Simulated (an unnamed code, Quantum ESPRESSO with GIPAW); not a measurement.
**Shieldings and field gradients in AlO(OH)**

What would the 1H NMR spectrum of AlO(OH) look like, and which site gives which line?

Calculated with Quantum ESPRESSO with GIPAW 8.0dev (patched build); DFT, PBEsol, plane-wave PAW (pslibrary 1.0.0 recipes), scalar-relativistic, GIPAW; a patched development version of the program.

## Step 1: Starting point

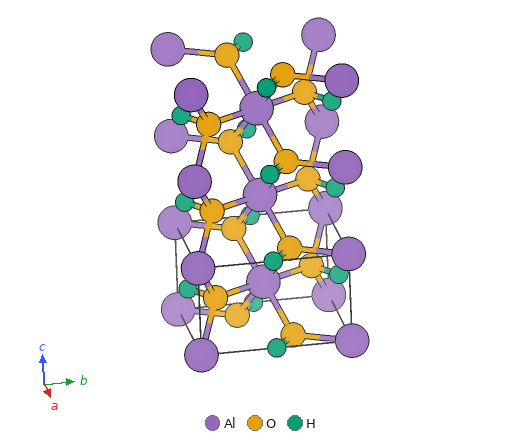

The cell as given, slightly off an axis (aluminium purple, oxygen orange, hydrogen teal). 1×1×3 cells are drawn. Some periodic images of atoms are drawn too.

The cell is a computed entry of the Materials Project; it need not be the form that is stable at ambient conditions.

A relaxation of the atoms beforehand (unnamed code) moved none by more than 0.003 Å.

## Step 2: Ground state

First the ground state. The response equations take the occupied wavefunctions as exact, so conv_thr is set much tighter than for an energy. No empty states are asked for: the response is solved without them. The mesh has a spacing of 0.45 Å⁻¹ at most. The PAW files were made with ld1.x from the pslibrary 1.0.0 recipes, with GIPAW reconstruction switched on.

run_scf.py

```python
from ase import Atoms
from ase.calculators.espresso import Espresso, EspressoProfile

atoms = Atoms(
    ['Al', 'Al', 'O', 'O', 'O', 'O', 'H', 'H'],
    cell=[
        [4.18624700, 0.00000000, 0.00000000],
        [0.00000000, 4.73416600, 0.00000000],
        [0.00000000, 0.00000000, 2.86274600],
    ],
    scaled_positions=[
        [0.00000000, -0.00000000, 0.00000000],
        [0.50000000, 0.50000000, 0.50000000],
        [0.23921694, 0.35476628, 0.00000000],
        [0.76078306, 0.64523372, 0.00000000],
        [0.26078306, 0.85476628, 0.50000000],
        [0.73921694, 0.14523372, 0.50000000],
        [0.00000000, 0.50000000, 0.00000000],
        [0.50000000, 0.00000000, 0.50000000],
    ],
    pbc=True,
)
atoms.calc = Espresso(
    profile=EspressoProfile(command='mpirun -np 4 pw.x -nk 4', pseudo_dir='./'),
    pseudopotentials={
        'Al': 'Al.pbesol-n-kjpaw_psl.1.0.0-gipaw.UPF',
        'O': 'O.pbesol-n-kjpaw_psl.1.0.0-gipaw.UPF',
        'H': 'H.pbesol-kjpaw_psl.1.0.0-gipaw.UPF',
    },
    input_data={
        'control': {'calculation': 'scf', 'prefix': 'x', 'outdir': './tmp/'},
        'system': {'ecutwfc': 55, 'ecutrho': 330, 'nbnd': 16},
        'electrons': {'conv_thr': 1.0e-10, 'mixing_beta': 0.7, 'electron_maxstep': 100},
    },
    kpts=(4, 3, 5),
    koffset=(1, 1, 1),
)
print('energy', atoms.get_potential_energy(), 'eV')
```

ASE writes espresso.pwi from it and starts pw.x, whose log goes to espresso.pwo.

espresso.pwi

```
&CONTROL
   calculation      = 'scf'
   outdir           = './tmp/'
   prefix           = 'x'
   pseudo_dir       = './'
/
&SYSTEM
   nbnd             = 16
   ecutwfc          = 55
   ecutrho          = 330
   ntyp             = 3
   nat              = 8
   ibrav            = 0
/
&ELECTRONS
   electron_maxstep = 100
   conv_thr         = 1e-10
   mixing_beta      = 0.7
/
&IONS
/
&CELL
/
&FCP
/
&RISM
/
ATOMIC_SPECIES
Al 26.9815385 Al.pbesol-n-kjpaw_psl.1.0.0-gipaw.UPF
O 15.999 O.pbesol-n-kjpaw_psl.1.0.0-gipaw.UPF
H 1.008 H.pbesol-kjpaw_psl.1.0.0-gipaw.UPF

K_POINTS automatic
4 3 5  1 1 1

CELL_PARAMETERS angstrom
4.18624700000000 0.00000000000000 0.00000000000000
0.00000000000000 4.73416600000000 0.00000000000000
0.00000000000000 0.00000000000000 2.86274600000000

ATOMIC_POSITIONS angstrom
Al 0.0000000000 0.0000000000 0.0000000000  
Al 2.0931235000 2.3670830000 1.4313730000  
O 1.0014211974 1.6795224607 0.0000000000  
O 3.1848258026 3.0546435393 0.0000000000  
O 1.0917023026 4.0466054607 1.4313730000  
O 3.0945446974 0.6875605393 1.4313730000  
H 0.0000000000 2.3670830000 0.0000000000  
H 2.0931235000 0.0000000000 1.4313730000
```

Run with:

```sh
> python run_scf.py
```

The log of the run:

```text
Warning: card &CELL ignored
Warning: card &FCP ignored
Warning: card &RISM ignored

     using ibrav=0 with symmetry is DISCOURAGED, use correct ibrav instead

     bravais-lattice index     =            0
     lattice parameter (alat)  =       7.9109  a.u.
     unit-cell volume          =     382.8668 (a.u.)^3
     number of atoms/cell      =            8
     number of atomic types    =            3
     number of electrons       =        32.00
     number of Kohn-Sham states=           16
     kinetic-energy cutoff     =      55.0000  Ry
     charge density cutoff     =     330.0000  Ry
     scf convergence threshold =      1.0E-10
     mixing beta               =       0.7000
     number of iterations used =            8  plain     mixing
     Exchange-correlation= SLA-PW-PSX-PSC
                           (   1   4  10   8   0   0   0)
[...]
Al                3.00    26.98154     Al( 1.00)
     O                 6.00    15.99900     O ( 1.00)
     H                 1.00     1.00800     H ( 1.00)

      8 Sym. Ops., with inversion, found ( 4 have fractional translation)
[...]
number of k points=    12
[...]
Dense  grid:    38829 G-vectors     FFT dimensions: (  48,  54,  32)

     Smooth grid:    21071 G-vectors     FFT dimensions: (  40,  48,  30)

     Check: negative core charge=   -0.000002

     Initial potential from superposition of free atoms

     starting charge      31.9956, renormalised to      32.0000
     Starting wfcs are   26 randomized atomic wfcs

     Self-consistent Calculation

     iteration #  1     ecut=    55.00 Ry     beta= 0.70
     Davidson diagonalization with overlap
     ethr =  1.00E-02,  avg # of iterations =  1.0

     total energy              =    -243.91161355 Ry
     estimated scf accuracy    <       1.33744156 Ry

     iteration #  2     ecut=    55.00 Ry     beta= 0.70
     Davidson diagonalization with overlap
     ethr =  4.18E-03,  avg # of iterations =  4.3

     total energy              =    -244.70690630 Ry
     estimated scf accuracy    <       0.31998400 Ry

     iteration #  3     ecut=    55.00 Ry     beta= 0.70
     Davidson diagonalization with overlap
     ethr =  1.00E-03,  avg # of iterations =  3.2

     total energy              =    -244.71525646 Ry
     estimated scf accuracy    <       0.11555650 Ry

[...]
total energy              =    -244.78264423 Ry
[...]
iteration # 32     ecut=    55.00 Ry     beta= 0.70
     Davidson diagonalization with overlap
     ethr =  2.64E-11,  avg # of iterations =  2.2

     total energy              =    -244.78264423 Ry
     estimated scf accuracy    <          2.1E-09 Ry

     iteration # 33     ecut=    55.00 Ry     beta= 0.70
     Davidson diagonalization with overlap
     ethr =  6.70E-12,  avg # of iterations =  4.9

     End of self-consistent calculation
     [one-electron energies left out]

!    total energy              =    -244.78264423 Ry
     total all-electron energy =     -1572.587427 Ry
     estimated scf accuracy    <          3.1E-11 Ry

     The total energy is the sum of the following terms:
     one-electron contribution =     -25.67925456 Ry
     hartree contribution      =      35.54910428 Ry
     xc contribution           =     -36.73800606 Ry
     ewald contribution        =    -113.86506904 Ry
     one-center paw contrib.   =    -104.04941885 Ry

     convergence has been achieved in  33 iterations
[...]
JOB DONE.
```

It took 22 s on 4 MPI ranks of Intel Xeon Platinum 8559C (Emerald Rapids), shared host; peak memory 0.61 GiB; 86 s of CPU time.

It converged in 33 cycles to an estimated accuracy of 3e-11 Ry, on 12 irreducible k-points.

## Step 3: GIPAW: job nmr

A uniform field breaks periodicity, so gipaw.x applies it as a wave of small q and takes the limit. It solves for the first-order states, builds the induced current and gets the field at each nucleus by Biot–Savart; the PAW spheres add what the smooth waves miss near the nuclei. pawproj makes the reconstruction use the PAW data sets' own projectors.

nmr.in

```
&inputgipaw
  job = 'nmr'
  prefix = 'x'
  tmp_dir = './tmp/'
  restart_mode = 'from_scratch'
  verbosity = 'low'
  q_gipaw = 0.01
  spline_ps = .true.
  conv_threshold = 1.0d-14
  use_nmr_macroscopic_shape = .false.
  pawproj(1) = .true.
  pawproj(2) = .true.
  pawproj(3) = .true.
/
```

Run with:

```sh
> mpirun -np 4 gipaw.x -in nmr.in > nmr.out
```

The log of the run:

```text
[banner, memory and clock lines left out]
[a note of our patched build left out]

     Parallelizing q-star over 1 images

     IMPORTANT: XC functional enforced from input :
     Exchange-correlation= PBESOL
                           (   1   4  10   8   0   0   0)
     Any further DFT definition will be discarded
     Please, verify this is what you really want

     Check: negative core charge=   -0.000002
[...]
projs nearly linearly dependent: l=0  n1,n2= 1, 2  s=  0.99970544
[...]
alpha_pv=     38.4507 eV

     spline_ps is .false., expect some extrapolation errors

     q-space interpolation up to    66.00 Rydberg

     GIPAW job: nmr
     NMR macroscopic correction: no
[...]
Computing the magnetic susceptibility     isolve=0    ethr=  0.1000E-13
     Starting from scratch
     k-point #    1 of    12      pool #  1    cpu time:       1.3
[...]
End of magnetic susceptibility calculation

     f-sum rule (1st term):
           -30.0343          0.0000          0.0000
             0.0000        -30.0170          0.0000
             0.0000          0.0000        -29.9741

     f-sum rule (2nd term):
            -0.6462          0.0000          0.0000
             0.0000         -0.6603          0.0000
             0.0000          0.0000         -0.6689

     f-sum rule (should be   -30.6823):
           -30.6805          0.0000          0.0000
             0.0000        -30.6773          0.0000
             0.0000          0.0000        -30.6431

[... susceptibilities left out ...]
     Contributions to the NMR chemical shifts: -------------------------------

     Macroscopic shape contribution in ppm:                    0.00
             0.0000          0.0000          0.0000
             0.0000          0.0000          0.0000
             0.0000          0.0000          0.0000

     Core contribution in ppm:

     Atom  1  Al  pos: (  0.000000  0.000000  0.000000)  core sigma:         765.91
     Atom  2  Al  pos: (  0.500000  0.565443  0.341923)  core sigma:         765.91
     Atom  3  O   pos: (  0.239217  0.401200  0.000000)  core sigma:         270.50
     Atom  4  O   pos: (  0.760783  0.729685  0.000000)  core sigma:         270.50
     Atom  5  O   pos: (  0.260783  0.966643  0.341923)  core sigma:         270.50
     Atom  6  O   pos: (  0.739217  0.164243  0.341923)  core sigma:         270.50
     Atom  7  H   pos: (  0.000000  0.565443  0.000000)  core sigma:           0.00
     Atom  8  H   pos: (  0.500000  0.000000  0.341923)  core sigma:           0.00

     Bare contribution in ppm:

     Atom  1  Al  pos: (  0.000000  0.000000  0.000000)  bare sigma:         -20.54
[...]
Atom  2  Al  pos: (  0.500000  0.565443  0.341923)  bare sigma:         -20.54
[...]
Atom  3  O   pos: (  0.239217  0.401200  0.000000)  bare sigma:          42.78
[...]
Atom  4  O   pos: (  0.760783  0.729685  0.000000)  bare sigma:          42.78
[...]
Atom  5  O   pos: (  0.260783  0.966643  0.341923)  bare sigma:          42.78
[...]
Atom  6  O   pos: (  0.739217  0.164243  0.341923)  bare sigma:          42.78
[...]
Atom  7  H   pos: (  0.000000  0.565443  0.000000)  bare sigma:           1.27
[...]
Atom  8  H   pos: (  0.500000  0.000000  0.341923)  bare sigma:           1.27
[...]
Diamagnetic contribution in ppm:

     Atom  1  Al  pos: (  0.000000  0.000000  0.000000)  dia sigma:           2.09
[...]
Atom  2  Al  pos: (  0.500000  0.565443  0.341923)  dia sigma:           2.09
[...]
Atom  3  O   pos: (  0.239217  0.401200  0.000000)  dia sigma:          18.05
[...]
Atom  4  O   pos: (  0.760783  0.729685  0.000000)  dia sigma:          18.05
[...]
Atom  5  O   pos: (  0.260783  0.966643  0.341923)  dia sigma:          18.05
[...]
Atom  6  O   pos: (  0.739217  0.164243  0.341923)  dia sigma:          18.05
[...]
Atom  7  H   pos: (  0.000000  0.565443  0.000000)  dia sigma:           0.75
[...]
Atom  8  H   pos: (  0.500000  0.000000  0.341923)  dia sigma:           0.75
[...]
Paramagnetic contribution in ppm:

     Atom  1  Al  pos: (  0.000000  0.000000  0.000000)  para sigma:        -213.60
[...]
Atom  2  Al  pos: (  0.500000  0.565443  0.341923)  para sigma:        -213.60
[...]
Atom  3  O   pos: (  0.239217  0.401200  0.000000)  para sigma:          33.90
[...]
Atom  4  O   pos: (  0.760783  0.729685  0.000000)  para sigma:          33.90
[...]
Atom  5  O   pos: (  0.260783  0.966643  0.341923)  para sigma:          33.90
[...]
Atom  6  O   pos: (  0.739217  0.164243  0.341923)  para sigma:          33.90
[...]
Atom  7  H   pos: (  0.000000  0.565443  0.000000)  para sigma:           0.00
[...]
Atom  8  H   pos: (  0.500000  0.000000  0.341923)  para sigma:           0.00
[...]
Paramagnetic US occ-occ contribution in ppm:

     Atom  1  Al  pos: (  0.000000  0.000000  0.000000)  para_oo sigma:          -0.76
[...]
Atom  2  Al  pos: (  0.500000  0.565443  0.341923)  para_oo sigma:          -0.76
[...]
Atom  3  O   pos: (  0.239217  0.401200  0.000000)  para_oo sigma:          -0.69
[...]
Atom  4  O   pos: (  0.760783  0.729685  0.000000)  para_oo sigma:          -0.69
[...]
Atom  5  O   pos: (  0.260783  0.966643  0.341923)  para_oo sigma:          -0.69
[...]
Atom  6  O   pos: (  0.739217  0.164243  0.341923)  para_oo sigma:          -0.69
[...]
Atom  7  H   pos: (  0.000000  0.565443  0.000000)  para_oo sigma:           0.00
[...]
Atom  8  H   pos: (  0.500000  0.000000  0.341923)  para_oo sigma:           0.00
[...]
Paramagnetic US L_R Q_R contribution in ppm:

     Atom  1  Al  pos: (  0.000000  0.000000  0.000000)  para_lq sigma:          -0.01
[...]
Atom  2  Al  pos: (  0.500000  0.565443  0.341923)  para_lq sigma:          -0.01
[...]
Atom  3  O   pos: (  0.239217  0.401200  0.000000)  para_lq sigma:        -203.77
[...]
Atom  4  O   pos: (  0.760783  0.729685  0.000000)  para_lq sigma:        -203.77
[...]
Atom  5  O   pos: (  0.260783  0.966643  0.341923)  para_lq sigma:        -203.77
[...]
Atom  6  O   pos: (  0.739217  0.164243  0.341923)  para_lq sigma:        -203.77
[...]
Atom  7  H   pos: (  0.000000  0.565443  0.000000)  para_lq sigma:           0.00
[...]
Atom  8  H   pos: (  0.500000  0.000000  0.341923)  para_lq sigma:           0.00
[...]
Total NMR chemical shifts in ppm: ---------------------------------------
     (adopting the Simpson convention for anisotropy and asymmetry)-----------

     Atom  1  Al  pos: (  0.000000  0.000000  0.000000)  Total sigma:         533.10
           530.3412          0.2813         -0.0000
            -2.3809        531.8759         -0.0000
            -0.0000         -0.0000        537.0830

     Al      1    anisotropy:      5.97    eta:    0.6529
[...]
Atom  2  Al  pos: (  0.500000  0.565443  0.341923)  Total sigma:         533.10
[... its tensor is left out ...]
     Atom  3  O   pos: (  0.239217  0.401200  0.000000)  Total sigma:         160.76
           171.1597         -9.8216          0.0000
           -11.0275        156.4294         -0.0000
             0.0000          0.0000        154.6978

     O       3    anisotropy:     23.69    eta:    0.2322
[...]
Atom  4  O   pos: (  0.760783  0.729685  0.000000)  Total sigma:         160.76
[... its tensor is left out ...]
     Atom  5  O   pos: (  0.260783  0.966643  0.341923)  Total sigma:         160.76
[... its tensor is left out ...]
     Atom  6  O   pos: (  0.739217  0.164243  0.341923)  Total sigma:         160.76
[... its tensor is left out ...]
     Atom  7  H   pos: (  0.000000  0.565443  0.000000)  Total sigma:           2.02
            16.5600        -18.7358         -0.0000
           -18.8475          1.8497          0.0000
             0.0000          0.0000        -12.3618

     H       7    anisotropy:     41.05    eta:    0.0507
[...]
Atom  8  H   pos: (  0.500000  0.000000  0.341923)  Total sigma:           2.02
[... its tensor is left out ...]
```

The job ended after 61 s (4 MPI ranks; peak memory 0.36 GiB; 4 min of CPU time).

The f-sum rule is met to 0.039 of 30.7 (0.1 %). Converged shieldings require that this miss be small, but a small miss does not prove them.

From the symmetric part of each tensor, with principal values σ11 ≤ σ22 ≤ σ33: σ_iso is their mean, the span is σ33 − σ11 and the skew 3(σ_iso − σ22)/span. (gipaw.x prints an anisotropy in another convention.)

```
site  atom no.  atoms in cell  σ_iso (ppm)  span (ppm)  skew
  Al         1              2        533.1         7.3  0.28
   O         3              4        160.8        25.5  0.71
   H         7              2         2.02       41.75  0.93
```

The macroscopic shape term is switched off. For a spherical sample the valence susceptibility of this run would add about 10 ppm to every site, a rough estimate, since the susceptibility converges slowly and lacks part of the PAW terms. Differences within the crystal don't depend on it, but shieldings of different compounds can't be compared to better than a few ppm without it.

In this run the largest span is that of H (site symmetry 2/m), with principal values -12.36, -10.97 and 29.38 ppm. On O the most shielded direction lies 7° off its short bond to H: a field along the bond can't mix the bonding orbital with those across it, so the paramagnetic term is smallest there.

(Part 1 of 2 ends here.)

[Banner, clock, file and message-heading lines were taken out of the pw.x and gipaw.x logs.]

[Logs are printed without paths, hosts, clocks, repeated set-up lines and the standing remarks that a program may print on its own settings, such as how far it seeks lower states.]

[Hosts, paths, dates, database ids (printed as entryN), source tags and the programs' standing remarks are cut or masked in the printed files.]

[Where no reference line passes its bar on scatter, no shift is given, so a measured shift of this compound may stand uncompared.]
